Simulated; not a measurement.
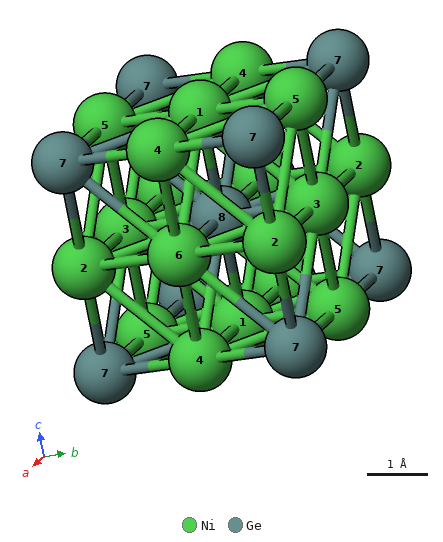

Figure 1. The starting structure (ball-and-stick view of the cell of the calculation, seen slightly off an axis; atoms are numbered from 1 in the order of the input). An atom can appear more than once, as a periodic image.

# Run report: Ni3Ge, geometry relaxation (part 1 of 2)

Ni3Ge (Pm-3m, 8 atoms in the cell), computed with DFT r2SCAN, scalar-relativistic, plane waves, PAW, spin-polarised.

The structure derives from a Materials Project entry. It belongs to a series of runs on one base structure; here: 0 of 6 Ni sites taken by Co, cell and atoms relaxed. Figures and captions count atoms from 1; the log counts them from 0 in places.

What the program printed:
```
Engine: dft, x86_64-unknown-linux-gnu
Pseudopotentials: kind: paw
Pseudopotential: Ni, paw, valence charge 18, recommended cutoff 500 eV (meta_gga), Ni.paw
Pseudopotential: Ge, paw, valence charge 14, recommended cutoff 500 eV (meta_gga), Ge.paw
Functional definition: r2SCAN
  parameter k0 = 0.174
  parameter k1 = 0.065
  parameter a1 = 4.9479
  exchange = r2scan_x(k0 = k0, k1 = k1, a1 = a1)
  correlation = r2scan_c
Crystal: 8 atoms, lattice volume = 88.170 Å³
Basis set: ecut = 500 eV, 2229 PW (Γ), exchange–correlation on 160×160×160 points (64 copies of the dense FFT grid, shifted against one another)
Bands: 89, of which v1, the nominal top of the filled ones, is band 68 counted from 1 (67 counted from 0)
Symmetry: 96 space group operations
Space group: Pm-3m (ITA 221), of the structure as read, at distance tolerance 4.5e-5 Å
Magnetic group: BNS 221.92 (UNI 1594), of the structure as read, at distance tolerance 4.5e-5 Å
k-points: 47 of 1000
Non-local potential: Ni, projectors of the file, l = 0: 3, l = 1: 2, l = 2: 3, l = 3: 1
Non-local potential: Ge, projectors of the file, l = 0: 2, l = 1: 2, l = 2: 3, l = 3: 1
PAW form: soft (Blöchl's): semilocal exchange-correlation on the pseudo side does not see the compensation charge
PAW frozen core: Ni, regenerated for the run's functional (the file was generated under x = pbe(κ = 0.804, μ = 0.2195149727645171), c = pbe(β = 0.06672455060314922))
PAW frozen core: Ge, regenerated for the run's functional (the file was generated under x = pbe(κ = 0.804, μ = 0.2195149727645171), c = pbe(β = 0.06672455060314922))
PAW one-centre angular grid: Ni, 590 points (default); XC on 160 Gauss nodes
PAW one-centre angular grid: Ge, 590 points (default); XC on 160 Gauss nodes
Initial density: superposition of atomic densities (chi_scale 0.1, normalization cell)
Starting moments: Σ|m| = 12 μB on 6 of 8 sites
Initial wavefunctions: pseudopotential atomic-orbital guess
Functional: x = r2scan, c = r2scan; τ floored in thin density (d = 2e-4 eV/Å³)
iter 1 solved again at ethr=1.39e-3 eV; its pass at ethr=3.10e-3 eV (dr2=1.89e0 eV) is discarded
SCF iter   1: F=—  HF=-43667.284463 eV  |F-HF|=—  |Δ(HF+E_count)|=         —  Δρ=9.13e-2 (↑9.13e-2 ↓6.43e-2)  dr2=1.37e0  dr2_τ=8.12e-2  dr2_m=4.48e0  M=6.689 μB ∫|m|=7.932 μB  β_m=0.68  ethr=1.39e-3  ⟨swp⟩=4.0  Hψ=44168  notcnv=0
Mixer restart at iter 1: flushing history
preconditioner: auto → Kerker (q_TF=auto, 2.933 Å⁻¹)  [metal: Δε(μ)=0.010 eV  Ē_g=15.993 eV  σ=0.100 eV  W_gap=0.06  n_scr=26 (ndim 8)  ℏωp=37.1 eV  f_vac=0.000  D(μ)=9.05/eV (n_scr^D=112)]
spin=Collinear: Kerker preconditioning applied to the charge; magnetization (m = ρ↑ − ρ↓) channel mixes plain (no charge-response kernel on spin).
SCF iter   2: F=—  HF=-43668.103175 eV  |F-HF|=—  |Δ(HF+E_count)|=   8.19e-1  Δρ=4.70e-2 (↑3.02e-2 ↓4.70e-2)  dr2=5.86e-1  dr2_τ=1.23e-2  dr2_m=1.00e0  M=5.854 μB ∫|m|=7.446 μB  β_m=1.00  ethr=1.00e-3  ⟨swp⟩=4.8  Hψ=19687  notcnv=0  defer=147  κ⁻¹=1.0e0(r=1)
SCF iter   3: F=—  HF=-43671.708164 eV  |F-HF|=—  |Δ(HF+E_count)|=    3.60e0  Δρ=3.50e-2 (↑1.21e-2 ↓3.50e-2)  dr2=1.12e0  dr2_τ=4.05e-3  dr2_m=2.08e-1  M=4.866 μB ∫|m|=6.821 μB  β_m=1.00  ethr=4.31e-4  ⟨swp⟩=2.7  Hψ=16971  notcnv=0  defer=1107  κ⁻¹=1.8e-2(r=2)
SCF iter   4: F=—  HF=-43674.850075 eV  |F-HF|=—  |Δ(HF+E_count)|=    3.14e0  Δρ=1.91e-2 (↑1.05e-2 ↓1.91e-2)  dr2=7.36e-1  dr2_τ=2.49e-3  dr2_m=3.34e-2  M=4.322 μB ∫|m|=6.170 μB  β_m=1.00  ethr=4.31e-4  ⟨swp⟩=2.9  Hψ=12836  notcnv=0  defer=1105  κ⁻¹=1.3e-2(r=3)
SCF iter   5: F=—  HF=-43677.876813 eV  |F-HF|=—  |Δ(HF+E_count)|=    3.03e0  Δρ=1.98e-2 (↑7.74e-3 ↓1.98e-2)  dr2=4.76e-1  dr2_τ=7.22e-4  dr2_m=1.03e-1  M=3.683 μB ∫|m|=5.113 μB  β_m=1.00  ethr=4.31e-4  ⟨swp⟩=2.2  Hψ=14593  notcnv=0  defer=1137  κ⁻¹=1.1e-2(r=4)
SCF iter   6: F=—  HF=-43678.972873 eV  |F-HF|=—  |Δ(HF+E_count)|=    1.10e0  Δρ=1.48e-2 (↑1.15e-2 ↓1.48e-2)  dr2=1.83e-1  dr2_τ=9.65e-4  dr2_m=1.03e-1  M=2.687 μB ∫|m|=3.771 μB  β_m=1.00  ethr=3.50e-4  ⟨swp⟩=2.8  Hψ=14491  notcnv=0  defer=1137  κ⁻¹=1.7e-3(r=5)
SCF iter   7: F=—  HF=-43680.164592 eV  |F-HF|=—  |Δ(HF+E_count)|=         —  Δρ=6.28e-2 (↑5.96e-2 ↓6.28e-2)  dr2=1.34e-1  dr2_τ=1.17e-2  dr2_m=2.98e0  M=0.356 μB ∫|m|=1.072 μB  β_m=1.00  ethr=1.35e-4  ⟨swp⟩=2.8  Hψ=16386  notcnv=0  defer=1170
Mixer restart at iter 7: flushing history
SCF iter   8: F=—  HF=-43679.520549 eV  |F-HF|=—  |Δ(HF+E_count)|=   6.44e-1  Δρ=7.32e-3 (↑5.11e-3 ↓7.32e-3)  dr2=4.90e-2  dr2_τ=1.34e-4  dr2_m=2.61e-2  M=0.356 μB ∫|m|=0.724 μB  β_m=1.00  ethr=3.68e-5  ⟨swp⟩=2.3  Hψ=15662  notcnv=0  defer=1171
SCF iter   9: F=—  HF=-43679.507847 eV  |F-HF|=—  |Δ(HF+E_count)|=   1.27e-2  Δρ=2.56e-3 (↑2.56e-3 ↓2.43e-3)  dr2=2.57e-2  dr2_τ=3.85e-5  dr2_m=1.87e-3  M=0.350 μB ∫|m|=0.641 μB  β_m=1.00  ethr=3.60e-5  ⟨swp⟩=1.5  Hψ=12305  notcnv=0  defer=1171  κ⁻¹=1.0e0(r=1)
SCF iter  10: F=—  HF=-43679.508032 eV  |F-HF|=—  |Δ(HF+E_count)|=   1.85e-4  Δρ=1.56e-3 (↑1.53e-3 ↓1.56e-3)  dr2=1.30e-2  dr2_τ=1.21e-5  dr2_m=2.88e-4  M=0.323 μB ∫|m|=0.560 μB  β_m=1.00  ethr=1.89e-5  ⟨swp⟩=1.3  Hψ=8438  notcnv=0  defer=1171  κ⁻¹=4.9e-2(r=2)
SCF iter  11: F=—  HF=-43679.517358 eV  |F-HF|=—  |Δ(HF+E_count)|=   9.33e-3  Δρ=7.42e-4 (↑7.42e-4 ↓6.81e-4)  dr2=1.06e-3  dr2_τ=4.28e-6  dr2_m=3.55e-5  M=0.237 μB ∫|m|=0.379 μB  β_m=1.00  ethr=9.54e-6  ⟨swp⟩=2.1  Hψ=15207  notcnv=0  defer=1182  κ⁻¹=4.3e-3(r=3)
SCF iter  12: F=—  HF=-43679.517911 eV  |F-HF|=—  |Δ(HF+E_count)|=   5.53e-4  Δρ=6.11e-4 (↑6.11e-4 ↓4.74e-4)  dr2=6.92e-4  dr2_τ=2.96e-6  dr2_m=1.19e-5  M=0.234 μB ∫|m|=0.376 μB  β_m=1.00  ethr=7.80e-7  ⟨swp⟩=1.2  Hψ=8513  notcnv=0  defer=1182  κ⁻¹=1.3e-3(r=4)
SCF iter  13: F=—  HF=-43679.518685 eV  |F-HF|=—  |Δ(HF+E_count)|=   7.75e-4  Δρ=3.11e-4 (↑3.11e-4 ↓1.50e-4)  dr2=1.44e-4  dr2_τ=4.09e-7  dr2_m=1.04e-5  M=0.225 μB ∫|m|=0.362 μB  β_m=1.00  ethr=5.09e-7  ⟨swp⟩=2.0  Hψ=14663  notcnv=0  defer=1182  κ⁻¹=1.6e-4(r=5)
SCF iter  14: F=—  HF=-43679.518783 eV  |F-HF|=—  |Δ(HF+E_count)|=   9.72e-5  Δρ=2.77e-4 (↑8.55e-5 ↓2.77e-4)  dr2=4.08e-5  dr2_τ=1.37e-7  dr2_m=1.37e-5  M=0.218 μB ∫|m|=0.349 μB  β_m=1.00  ethr=1.06e-7  ⟨swp⟩=2.0  Hψ=14712  notcnv=0  defer=1182  κ⁻¹=1.1e-4(r=6)
SCF iter  15: F=—  HF=-43679.518799 eV  |F-HF|=—  |Δ(HF+E_count)|=   1.64e-5  Δρ=1.84e-4 (↑6.24e-5 ↓1.84e-4)  dr2=1.82e-5  dr2_τ=7.60e-8  dr2_m=5.94e-6  M=0.214 μB ∫|m|=0.341 μB  β_m=1.00  ethr=3.00e-8  ⟨swp⟩=2.0  Hψ=14171  notcnv=0  defer=1182  κ⁻¹=3.2e-5(r=7)
SCF iter  16: F=—  HF=-43679.518809 eV  |F-HF|=—  |Δ(HF+E_count)|=   9.82e-6  Δρ=4.69e-5 (↑4.60e-5 ↓4.69e-5)  dr2=4.40e-6  dr2_τ=1.18e-8  dr2_m=5.76e-8  M=0.205 μB ∫|m|=0.326 μB  β_m=1.00  ethr=1.34e-8  ⟨swp⟩=2.1  Hψ=14784  notcnv=0  defer=1182  κ⁻¹=2.0e-6(r=8)
SCF iter  17: F=—  HF=-43679.518832 eV  |F-HF|=—  |Δ(HF+E_count)|=   2.37e-5  Δρ=5.03e-5 (↑5.03e-5 ↓2.24e-5)  dr2=8.28e-7  dr2_τ=6.01e-9  dr2_m=8.37e-7  M=0.202 μB ∫|m|=0.321 μB  β_m=1.00  ethr=3.24e-9  ⟨swp⟩=2.0  Hψ=13924  notcnv=0  defer=1182  κ⁻¹=2.4e-6(r=8)
SCF iter  18: F=—  HF=-43679.518835 eV  |F-HF|=—  |Δ(HF+E_count)|=   2.13e-6  Δρ=3.66e-5 (↑3.66e-5 ↓1.55e-5)  dr2=4.98e-7  dr2_τ=3.40e-9  dr2_m=3.36e-7  M=0.201 μB ∫|m|=0.319 μB  β_m=1.00  ethr=6.09e-10  ⟨swp⟩=2.0  Hψ=13340  notcnv=0  defer=1182  κ⁻¹=1.6e-6(r=8)
SCF iter  19: F=—  HF=-43679.518842 eV  |F-HF|=—  |Δ(HF+E_count)|=   7.01e-6  Δρ=1.82e-5 (↑1.68e-5 ↓1.82e-5)  dr2=3.35e-8  dr2_τ=9.91e-10  dr2_m=2.22e-7  M=0.199 μB ∫|m|=0.315 μB  β_m=1.00  ethr=3.66e-10  ⟨swp⟩=3.0  Hψ=16209  notcnv=0  defer=1182  κ⁻¹=1.3e-5(r=8)
SCF iter  20: F=—  HF=-43679.518843 eV  |F-HF|=—  |Δ(HF+E_count)|=   1.23e-6  Δρ=1.79e-5 (↑1.35e-5 ↓1.79e-5)  dr2=2.38e-8  dr2_τ=6.82e-10  dr2_m=1.82e-7  M=0.198 μB ∫|m|=0.313 μB  β_m=1.00  ethr=2.46e-11  ⟨swp⟩=2.9  Hψ=15492  notcnv=0  defer=1182  κ⁻¹=3.6e-6(r=8)
SCF iter  21: F=—  HF=-43679.518844 eV  |F-HF|=—  |Δ(HF+E_count)|=   1.61e-6  Δρ=1.03e-5 (↑8.97e-6 ↓1.03e-5)  dr2=1.27e-9  dr2_τ=1.95e-10  dr2_m=7.42e-8  M=0.196 μB ∫|m|=0.310 μB  β_m=1.00  ethr=1.75e-11  ⟨swp⟩=3.1  Hψ=16661  notcnv=0  defer=1182  κ⁻¹=1.9e-6(r=8)
SCF iter  22: F=—  HF=-43679.518845 eV  |F-HF|=—  |Δ(HF+E_count)|=   6.91e-7  Δρ=9.00e-6 (↑7.68e-6 ↓9.00e-6)  dr2=1.20e-9  dr2_τ=1.55e-10  dr2_m=5.58e-8  M=0.195 μB ∫|m|=0.309 μB  β_m=1.00  ethr=1.00e-12  ⟨swp⟩=3.3  Hψ=21244  notcnv=0  defer=1182  κ⁻¹=5.1e-6(r=8)
SCF iter  23: F=—  HF=-43679.518846 eV  |F-HF|=—  |Δ(HF+E_count)|=   5.73e-7  Δρ=8.25e-6 (↑6.73e-6 ↓8.25e-6)  dr2=3.16e-9  dr2_τ=1.51e-10  dr2_m=4.41e-8  M=0.194 μB ∫|m|=0.307 μB  β_m=1.00  ethr=1.00e-12  ⟨swp⟩=3.2  Hψ=21130  notcnv=0  defer=1182  κ⁻¹=6.6e-6(r=8)
SCF iter  24: F=—  HF=-43679.518845 eV  |F-HF|=—  |Δ(HF+E_count)|=   7.00e-7  Δρ=1.00e-5 (↑8.60e-6 ↓1.00e-5)  dr2=2.47e-9  dr2_τ=1.92e-10  dr2_m=6.91e-8  M=0.195 μB ∫|m|=0.309 μB  β_m=1.00  ethr=1.00e-12  ⟨swp⟩=3.3  Hψ=21247  notcnv=0  defer=1182  κ⁻¹=2.4e-5(r=8)
SCF iter  25: F=—  HF=-43679.518846 eV  |F-HF|=—  |Δ(HF+E_count)|=   1.05e-6  Δρ=6.07e-6 (↑5.62e-6 ↓6.07e-6)  dr2=1.76e-10  dr2_τ=7.57e-11  dr2_m=2.75e-8  M=0.194 μB ∫|m|=0.306 μB  β_m=1.00  ethr=1.00e-12  ⟨swp⟩=3.8  Hψ=21439  notcnv=0  defer=1182  κ⁻¹=2.1e-5(r=8)
SCF iter  26: F=—  HF=-43679.518847 eV  |F-HF|=—  |Δ(HF+E_count)|=   7.17e-7  Δρ=1.12e-6 (↑1.12e-6 ↓6.50e-7)  dr2=6.05e-10  dr2_τ=9.68e-12  dr2_m=2.74e-10  M=0.191 μB ∫|m|=0.301 μB  β_m=1.00  ethr=1.00e-12  ⟨swp⟩=4.0  Hψ=26736  notcnv=0  defer=1182  κ⁻¹=1.6e-6(r=8)
SCF iter  27: F=—  HF=-43679.518847 eV  |F-HF|=—  |Δ(HF+E_count)|=   6.26e-9  Δρ=3.80e-6 (↑6.64e-7 ↓3.80e-6)  dr2=8.85e-9  dr2_τ=1.96e-11  dr2_m=2.76e-9  M=0.190 μB ∫|m|=0.300 μB  β_m=1.00  ethr=1.00e-12  ⟨swp⟩=8.5  Hψ=45541  notcnv=0  κ⁻¹=5.2e-5(r=8)
SCF iter  28: F=—  HF=-43679.518847 eV  |F-HF|=—  |Δ(HF+E_count)|=   1.83e-8  Δρ=9.88e-7 (↑9.88e-7 ↓4.98e-7)  dr2=1.32e-10  dr2_τ=1.93e-12  dr2_m=4.13e-10  M=0.191 μB ∫|m|=0.302 μB  β_m=1.00  ethr=1.00e-12  ⟨swp⟩=4.6  Hψ=28424  notcnv=0  κ⁻¹=5.4e-5(r=8)
SCF iter  29: F=-43679.518847 eV  HF=-43679.518847 eV  |F-HF|=1.46e-10  |Δ(HF+E_count)|=   2.75e-8  Δρ=3.32e-7 (↑3.32e-7 ↓1.43e-7)  dr2=8.98e-11  dr2_τ=3.29e-13  dr2_m=1.04e-11  M=0.191 μB ∫|m|=0.301 μB  ethr=1.00e-12  ⟨swp⟩=2.0  Hψ=31688  notcnv=0
SCF 1 converged in 29 iterations: F = -43679.518847 eV  dr2 = 8.98e-11
  greatest PAW one-centre occupation: 1.001 electrons in one spin orbital (limit 2), on the Ni atom at site 5 (counted from 0), in its partial waves of l = 1
relax step   1: F+E_penalty+E_count = -43679.51884678 eV  Δ(F+E_penalty+E_count) = +0.000e0 eV  max|allowed force component| = 5.197e-29 eV/Å  Δτ_max = 0.0000 Å  P = +0.006 GPa  Ω = 88.170 Å³  (29 SCF iters, dr2 threshold 1.00e-7 eV, accepted)
Initial density: handed on by an earlier stage of this run
Starting moments: Σ|m| = 12 μB on 6 of 8 sites; this step starts from the density that it was given
Initial wavefunctions: pseudopotential atomic-orbital guess (no wavefunctions were taken with the density)
iter 1 solved again at ethr=1.00e-8 eV; its pass at ethr=3.10e-3 eV (dr2=1.37e-5 eV) is discarded
SCF iter   1: F=—  HF=-43679.518842 eV  |F-HF|=—  |Δ(HF+E_count)|=         —  Δρ=9.23e-5 (↑8.77e-5 ↓9.23e-5)  dr2=1.60e-5  dr2_τ=1.52e-8  dr2_m=5.10e-9  M=0.191 μB ∫|m|=0.301 μB  β_m=1.00  ethr=1.00e-8  ⟨swp⟩=4.9  Hψ=60871  notcnv=0
preconditioner: auto → Kerker (q_TF=auto, 2.346 Å⁻¹)  [metal: Δε(μ)=0.005 eV  Ē_g=16.415 eV  σ=0.100 eV  W_gap=0.03  n_scr=14 (ndim 8)  ℏωp=37.1 eV  f_vac=0.000  D(μ)=3.81/eV (n_scr^D=26)]
spin=Collinear: Kerker preconditioning applied to the charge; magnetization (m = ρ↑ − ρ↓) channel mixes plain (no charge-response kernel on spin).
SCF iter   2: F=—  HF=-43679.518851 eV  |F-HF|=—  |Δ(HF+E_count)|=   9.16e-6  Δρ=7.96e-5 (↑7.63e-5 ↓7.96e-5)  dr2=1.15e-5  dr2_τ=8.09e-8  dr2_m=2.77e-9  M=0.191 μB ∫|m|=0.301 μB  β_m=1.00  ethr=1.00e-8  ⟨swp⟩=2.0  Hψ=11596  notcnv=0  κ⁻¹=1.0e0(r=1)
SCF iter   3: F=—  HF=-43679.518848 eV  |F-HF|=—  |Δ(HF+E_count)|=   2.98e-6  Δρ=4.21e-5 (↑4.00e-5 ↓4.21e-5)  dr2=3.30e-6  dr2_τ=3.34e-9  dr2_m=1.02e-9  M=0.191 μB ∫|m|=0.301 μB  β_m=1.00  ethr=8.42e-9  ⟨swp⟩=1.0  Hψ=8368  notcnv=0  κ⁻¹=5.9e-4(r=2)
SCF iter   4: F=—  HF=-43679.518847 eV  |F-HF|=—  |Δ(HF+E_count)|=   6.22e-7  Δρ=2.97e-5 (↑2.82e-5 ↓2.97e-5)  dr2=1.68e-6  dr2_τ=1.51e-9  dr2_m=5.17e-10  M=0.191 μB ∫|m|=0.301 μB  β_m=1.00  ethr=2.43e-9  ⟨swp⟩=1.0  Hψ=8366  notcnv=0  κ⁻¹=7.1e-6(r=3)
SCF iter   5: F=—  HF=-43679.518847 eV  |F-HF|=—  |Δ(HF+E_count)|=   3.10e-7  Δρ=2.02e-5 (↑1.90e-5 ↓2.02e-5)  dr2=7.87e-7  dr2_τ=6.44e-10  dr2_m=3.01e-10  M=0.191 μB ∫|m|=0.301 μB  β_m=1.00  ethr=1.23e-9  ⟨swp⟩=1.0  Hψ=8368  notcnv=0  κ⁻¹=4.9e-7(r=4)
SCF iter   6: F=—  HF=-43679.518847 eV  |F-HF|=—  |Δ(HF+E_count)|=   9.21e-8  Δρ=1.60e-5 (↑1.51e-5 ↓1.60e-5)  dr2=4.89e-7  dr2_τ=4.34e-10  dr2_m=1.71e-10  M=0.191 μB ∫|m|=0.301 μB  β_m=1.00  ethr=5.78e-10  ⟨swp⟩=1.1  Hψ=8387  notcnv=0  κ⁻¹=4.8e-7(r=5)
SCF iter   7: F=—  HF=-43679.518847 eV  |F-HF|=—  |Δ(HF+E_count)|=   1.40e-7  Δρ=5.57e-6 (↑5.23e-6 ↓5.57e-6)  dr2=5.77e-8  dr2_τ=5.58e-11  dr2_m=2.73e-11  M=0.191 μB ∫|m|=0.301 μB  β_m=1.00  ethr=3.59e-10  ⟨swp⟩=1.2  Hψ=8548  notcnv=0  κ⁻¹=2.1e-8(r=6)
SCF iter   8: F=—  HF=-43679.518847 eV  |F-HF|=—  |Δ(HF+E_count)|=   4.34e-9  Δρ=4.07e-6 (↑3.64e-6 ↓4.07e-6)  dr2=2.90e-8  dr2_τ=3.37e-11  dr2_m=4.20e-11  M=0.191 μB ∫|m|=0.301 μB  β_m=1.00  ethr=4.24e-11  ⟨swp⟩=1.6  Hψ=8561  notcnv=0  κ⁻¹=2.0e-8(r=7)
SCF iter   9: F=—  HF=-43679.518847 eV  |F-HF|=—  |Δ(HF+E_count)|=   1.68e-9  Δρ=4.30e-6 (↑3.87e-6 ↓4.30e-6)  dr2=3.27e-8  dr2_τ=3.54e-11  dr2_m=4.21e-11  M=0.191 μB ∫|m|=0.301 μB  β_m=1.00  ethr=2.13e-11  ⟨swp⟩=1.3  Hψ=8430  notcnv=0  κ⁻¹=6.3e-10(r=8)
SCF iter  10: F=—  HF=-43679.518847 eV  |F-HF|=—  |Δ(HF+E_count)|=   7.55e-9  Δρ=4.56e-6 (↑4.22e-6 ↓4.56e-6)  dr2=3.71e-8  dr2_τ=4.45e-11  dr2_m=2.80e-11  M=0.191 μB ∫|m|=0.301 μB  β_m=1.00  ethr=2.13e-11  ⟨swp⟩=1.0  Hψ=8366  notcnv=0  κ⁻¹=1.1e-8(r=8)
SCF iter  11: F=—  HF=-43679.518847 eV  |F-HF|=—  |Δ(HF+E_count)|=   4.21e-9  Δρ=3.53e-7 (↑3.27e-7 ↓3.53e-7)  dr2=1.45e-10  dr2_τ=3.72e-12  dr2_m=3.52e-13  M=0.191 μB ∫|m|=0.301 μB  β_m=1.00  ethr=2.13e-11  ⟨swp⟩=2.1  Hψ=10227  notcnv=0  κ⁻¹=5.0e-8(r=8)
SCF iter  12: F=—  HF=-43679.518847 eV  |F-HF|=—  |Δ(HF+E_count)|=   2.48e-9  Δρ=2.50e-7 (↑1.35e-7 ↓2.50e-7)  dr2=5.11e-11  dr2_τ=6.45e-13  dr2_m=4.27e-12  M=0.191 μB ∫|m|=0.301 μB  β_m=1.00  ethr=1.00e-12  ⟨swp⟩=2.0  Hψ=13100  notcnv=0  κ⁻¹=9.1e-8(r=8)
SCF iter  13: F=—  HF=-43679.518847 eV  |F-HF|=—  |Δ(HF+E_count)|=  7.79e-10  Δρ=5.88e-7 (↑5.66e-7 ↓5.88e-7)  dr2=8.13e-10  dr2_τ=8.58e-13  dr2_m=1.33e-13  M=0.191 μB ∫|m|=0.301 μB  β_m=1.00  ethr=1.00e-12  ⟨swp⟩=1.0  Hψ=8366  notcnv=0  κ⁻¹=1.3e-7(r=8)
SCF iter  14: F=-43679.518847 eV  HF=-43679.518847 eV  |F-HF|=0.00e0  |Δ(HF+E_count)|=  7.28e-11  Δρ=5.55e-8 (↑4.63e-8 ↓5.55e-8)  dr2=8.09e-12  dr2_τ=1.37e-13  dr2_m=6.06e-14  M=0.191 μB ∫|m|=0.301 μB  ethr=1.00e-12  ⟨swp⟩=3.0  Hψ=28588  notcnv=0
the starting moments were not kept: the SCF closed with an absolute magnetisation of 3.0e-1 μB, where they sum to 12 μB in size (6 sites). That is at most 0.1 of that sum.
SCF 2 converged in 14 iterations: F = -43679.518847 eV  dr2 = 8.09e-12
relax step   2: F+E_penalty+E_count = -43679.51884678 eV  Δ(F+E_penalty+E_count) = -8.004e-11 eV  max|allowed force component| = 5.502e-29 eV/Å  Δτ_max = 0.0000 Å  P = +0.006 GPa  Ω = 88.170 Å³  stress off target by 6.46e-3 GPa  SCF on the basis re-selected at this cell (its energy is not comparable with the rows above)  (14 SCF iters)
```

Run time: the r2SCAN cell relaxation behind this (8 atoms in its input) took 12 min of wall time on one thread of Intel Xeon at 2.5 GHz (Skylake/Cascade Lake), with a peak memory of 1.2 GiB. The command was `dft run input.yaml --threads 1 --pin off --max-ram 2560MiB --backend cpu --events-out ev --progress --plain --runs-dir out`. The host was shared, so the time is rough. The program was a development build.
